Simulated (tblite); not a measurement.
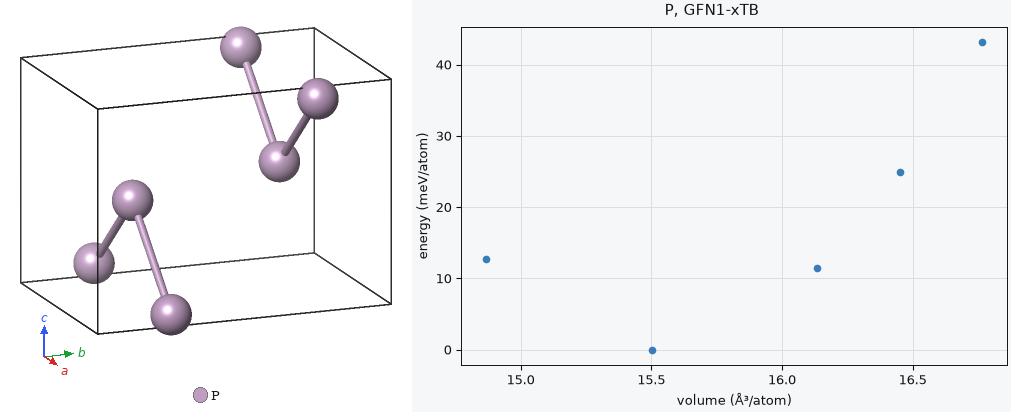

The plot gives the computed energy against volume for P, space group Imma (No. 74). The conventional cell is drawn beside the plot.

Structure:
```cif
data_structure
_symmetry_space_group_name_H-M 'P 1'
_symmetry_Int_Tables_number 1
_cell_length_a 3.5557
_cell_length_b 3.5557
_cell_length_c 3.5557
_cell_angle_alpha 123.188
_cell_angle_beta 89.958
_cell_angle_gamma 116.958
_cell_volume 31.63
loop_
_atom_site_label
_atom_site_type_symbol
_atom_site_fract_x
_atom_site_fract_y
_atom_site_fract_z
_atom_site_occupancy
P1 P 0.69669 0.94669 0.75000 1
P2 P 0.30331 0.05331 0.25000 1
```

Method: tight-binding or semiempirical theory, no spin polarisation; energies at scaled volumes of the given cell, shape and fractions fixed, counted from the fit's minimum, third-order Birch-Murnaghan fit (tblite 0.8.0). Level: GFN1-xTB.

k mesh 1×1×1; occupations Fermi–Dirac; smearing width 0.05 eV; potentials the method's own minimal valence basis; program settings supercell 4,4,4.

The points at volume 15.18 Å³/atom and 15.82 Å³/atom are left out of the plot. What values does the calculation give there?

```
volume (Å³/atom)  energy (meV/atom)
           15.18               3.08
           15.82               2.97
```

Caveats: gamma point supercell; shape and atomic fractions are frozen while scaling, which makes layered, chain and framework solids too stiff.

Timing: 8 timed runs behind this took 12 to 87 s of wall time each (median 12 s), on one thread of Arm Neoverse V1. The hosts were shared with other jobs.
